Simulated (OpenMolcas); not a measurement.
**Multiconfigurational calculation for Si**

System: Si.
Method: state-averaged SS-CASPT2, IPEA shift 0.25, sigma2 shift 0.3 hartree, closed shells 2s 2p 3s correlated, active space 2 electrons in the shell 3p, basis ANO-L-VTZP, non-relativistic scalar Hamiltonian, spin-orbit coupling by RASSI with atomic mean-field integrals (OpenMolcas).

### Input file
```
&GATEWAY
Coord
1

Si 0.0 0.0 0.0
Basis=ANO-L-VTZP
Group=XYZ
NoMove
AngMom=0.0 0.0 0.0
AMFI
&SEWARD
&RASSCF
FileOrb=start.orb
Symmetry=1
Spin=3
nActEl=2 0 0
Inactive=3 3
Ras2=0 3
CIRoot=3 3 1
SDav=3
CIMx=300
Iter=120 100
PrWF=0.3
OrbListing=Nothing
MaxOrb=0
Atom
>>> COPY $Project.JobIph JOB001
&RASSCF
FileOrb=start.orb
Symmetry=1
Spin=1
nActEl=2 0 0
Inactive=3 3
Ras2=0 3
CIRoot=6 6 1
SDav=6
CIMx=300
Iter=120 100
PrWF=0.3
OrbListing=Nothing
MaxOrb=0
Atom
>>> COPY $Project.JobIph JOB002
&RASSI
NrOfJobIphs=2 3 6
1 2 3
1 2 3 4 5 6
IphNames
JOB001
JOB002
EJob
SpinOrbit
DIPRint=1.0
SOCoupling=1000.0
Subsets=2
MEES
Property=10
'ANGMOM' 1 'ANGMOM' 2 'ANGMOM' 3 'MLTPL  1' 1 'MLTPL  1' 2 'MLTPL  1' 3
'AMFI' 1 'AMFI' 2 'AMFI' 3 'MLTPL  2' 6
SOProperty=3
'ANGMOM' 1 'ANGMOM' 2 'ANGMOM' 3
>>> COPY JOB001 $Project.JobIph
&CASPT2
Multistate=3 1 2 3
Frozen=1 0
IPEA=0.25
Sig2=0.3
MaxIter=60
WThr=0.0 0.3 0.05
PrWF=0.5
NoMix
>>> COPY JOB002 $Project.JobIph
&CASPT2
Multistate=6 1 2 3 4 5 6
Frozen=1 0
IPEA=0.25
Sig2=0.3
MaxIter=60
WThr=0.0 0.3 0.05
PrWF=0.5
NoMix
```

The file start.orb holds starting orbitals from an earlier step. A driver script formed the levels outside the program, from RASSI's spin-orbit matrix and the CASPT2 energies (for multi-state variants, the effective Hamiltonian), averaged over the components of each term or state. The log and the time are those of the CASPT2 step.

### Log (extracts)
```
--- CASPT2 ---
Orbital specifications:
      -----------------------

      Symmetry species                           1   2
                                                ag  au
      Frozen orbitals                            1   0
      Inactive orbitals                          2   3
      Active orbitals                            0   3
      Secondary orbitals                        12  13
      Deleted orbitals                           0   0
      Number of basis functions                 15  19
Type of calculation                        MS-CASPT2
      Fock operator                              state-specific
      IPEA shift                                 0.25
      Real shift                                 0.00
      Imaginary shift                            0.00
      Sigma^2 regularizer                        0.30
      The input orbitals will be transformed to quasi-canonical
Reference energy:        -288.8534197699
      E2 (Non-variational):      -0.0684303181
      Shift correction:          -0.0000022046
      E2 (Variational):          -0.0684325227
      Total energy:            -288.9218522927
      Residual norm:              0.0000000644
      Reference weight:           0.96209
      Contributions to the CASPT2 correlation energy
      Active & Virtual Only:         -0.0057594960
      One Inactive Excited:          -0.0366247769
      Two Inactive Excited:          -0.0260460452
Reference energy:        -288.8534197699
      E2 (Non-variational):      -0.0684303181
      Shift correction:          -0.0000022046
      E2 (Variational):          -0.0684325227
      Total energy:            -288.9218522927
      Residual norm:              0.0000000644
      Reference weight:           0.96209
      Contributions to the CASPT2 correlation energy
      Active & Virtual Only:         -0.0057594960
      One Inactive Excited:          -0.0366247769
      Two Inactive Excited:          -0.0260460452
::    CASPT2 Root  1     Total energy:   -288.92185229
::    CASPT2 Root  2     Total energy:   -288.92185229
::    CASPT2 Root  3     Total energy:   -288.92185229
::    MS-CASPT2 Root  1     Total energy:   -288.92185229
::    MS-CASPT2 Root  2     Total energy:   -288.92185229
::    MS-CASPT2 Root  3     Total energy:   -288.92185229
--- CASPT2 ---
Orbital specifications:
      -----------------------

      Symmetry species                           1   2
                                                ag  au
      Frozen orbitals                            1   0
      Inactive orbitals                          2   3
      Active orbitals                            0   3
      Secondary orbitals                        12  13
      Deleted orbitals                           0   0
      Number of basis functions                 15  19
Type of calculation                        MS-CASPT2
      Fock operator                              state-specific
      IPEA shift                                 0.25
      Real shift                                 0.00
      Imaginary shift                            0.00
      Sigma^2 regularizer                        0.30
      The input orbitals will be transformed to quasi-canonical
Reference energy:        -288.8141030479
      E2 (Non-variational):      -0.0792488489
      Shift correction:          -0.0000368516
      E2 (Variational):          -0.0792857005
      Total energy:            -288.8933887484
      Residual norm:              0.0000009288
      Reference weight:           0.95066
      Contributions to the CASPT2 correlation energy
      Active & Virtual Only:         -0.0124882813
      One Inactive Excited:          -0.0401889366
      Two Inactive Excited:          -0.0265716310
Reference energy:        -288.8141030479
      E2 (Non-variational):      -0.0792195767
      Shift correction:          -0.0000368405
      E2 (Variational):          -0.0792564172
      Total energy:            -288.8933594651
      Residual norm:              0.0000009572
      Reference weight:           0.95068
      Contributions to the CASPT2 correlation energy
      Active & Virtual Only:         -0.0124885667
      One Inactive Excited:          -0.0401890391
      Two Inactive Excited:          -0.0265419709
::    CASPT2 Root  1     Total energy:   -288.89338875
::    CASPT2 Root  2     Total energy:   -288.89335947
::    CASPT2 Root  3     Total energy:   -288.89219504
::    CASPT2 Root  4     Total energy:   -288.89293846
::    CASPT2 Root  5     Total energy:   -288.89219504
::    CASPT2 Root  6     Total energy:   -288.85054242
::    MS-CASPT2 Root  1     Total energy:   -288.89346176
::    MS-CASPT2 Root  2     Total energy:   -288.89329390
::    MS-CASPT2 Root  3     Total energy:   -288.89299290
::    MS-CASPT2 Root  4     Total energy:   -288.89219504
::    MS-CASPT2 Root  5     Total energy:   -288.89219504
::    MS-CASPT2 Root  6     Total energy:   -288.85048053
```

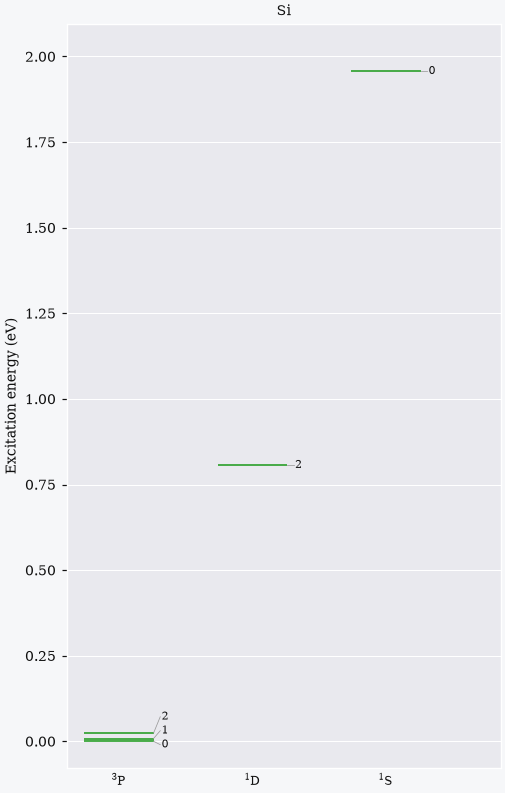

**Figure 1.** Level diagram of neutral silicon. The lowest level is 3p² ³P₀. The first excited level, 3p² ³P₁, lies at 0.00825 eV. The ground term spreads over 0.0241 eV in the order J = 0, 1, 2, a normal multiplet. All levels drawn have even parity, so no electric dipole line joins them. The leading LS term holds 100 % of a level on average. Spin-orbit coupling puts the ground level 0.0163 eV below the lowest spin-free term.

```csv
Configuration,Level,E (eV)
3p²,³P₀,0
3p²,³P₁,0.008250
3p²,³P₂,0.02410
3p²,¹D₂,0.8065
3p²,¹S₀,1.957
```

### Key numbers

| quantity | value |
| --- | --- |
| outcome | converged; degenerate states are split by up to 262 cm⁻¹ |
| lowest level | 3p² ³P₀ |
| first excited level | 3p² ³P₁, 67 cm⁻¹ (measured: 77) |
| energy of the lowest spin-free term | −288.92185 hartree |
| energy of the lowest spin-orbit level | −288.92245 hartree |
| CASPT2 correlation energy | −0.0684 hartree |
| largest spread among components of a term | 262.0 cm⁻¹ |
| lowest reference weight | 0.936 |
| hardware | 1 CPU thread, shared host |
| wall time | 1.2 s |

### Remarks

The components of ¹D, which symmetry makes degenerate, are split by 262 cm⁻¹ in CASPT2. This is an artefact; the levels of such states rest on averages and are uncertain by about as much. The run is of multi-state type; this report uses its single-state energies. To bear in mind: closed s shell leaves the highest p terms too high; only configurations of the active space are included.
